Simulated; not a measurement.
# Al: how the functional changes the phonons

Aluminum (Al, space group Fm3̄m, No. 225). Each set was computed at the lattice constants that its functional gives at zero pressure. Both runs share their settings: phonons by linear response on a 4 × 4 × 4 mesh of wavevectors (a plane-wave cutoff of 420 eV and 24 × 24 × 24 k-points).

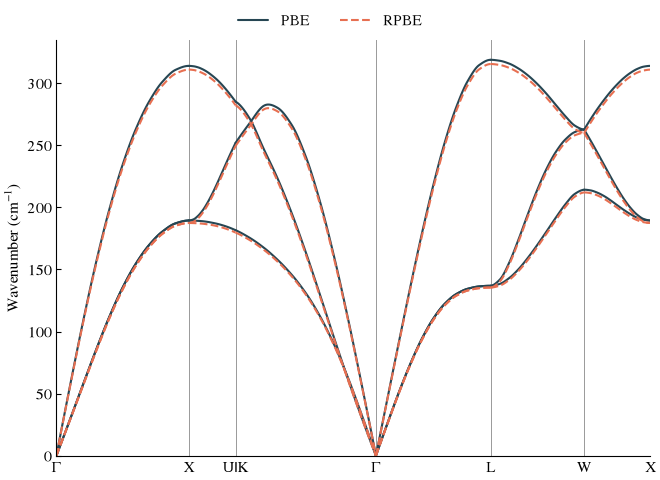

| functional | lattice constants | highest frequency on the path |
| --- | --- | --- |
| PBE | a = 4.040 Å | 319 cm⁻¹ |
| RPBE | a = 4.065 Å | 315 cm⁻¹ |

The larger the cell, the lower the top of the spectrum: from PBE to RPBE the volume grows by 1.9 % and the highest frequency falls by 1.1 %. At X the lowest branch lies at 189 cm⁻¹ (PBE) and 187 cm⁻¹ (RPBE).

What the underlying runs cost (DFPT phonons, Al, 1 atom, k-mesh 24×24×24, cutoff 420 eV, q-mesh 4×4×4), on shared hosts:

| level | hardware | wall time |
| --- | --- | --- |
| PBE | 4 threads of Arm Neoverse V2 | 68 s |
| RPBE | 4 threads of Arm Neoverse V1 | 93 s |
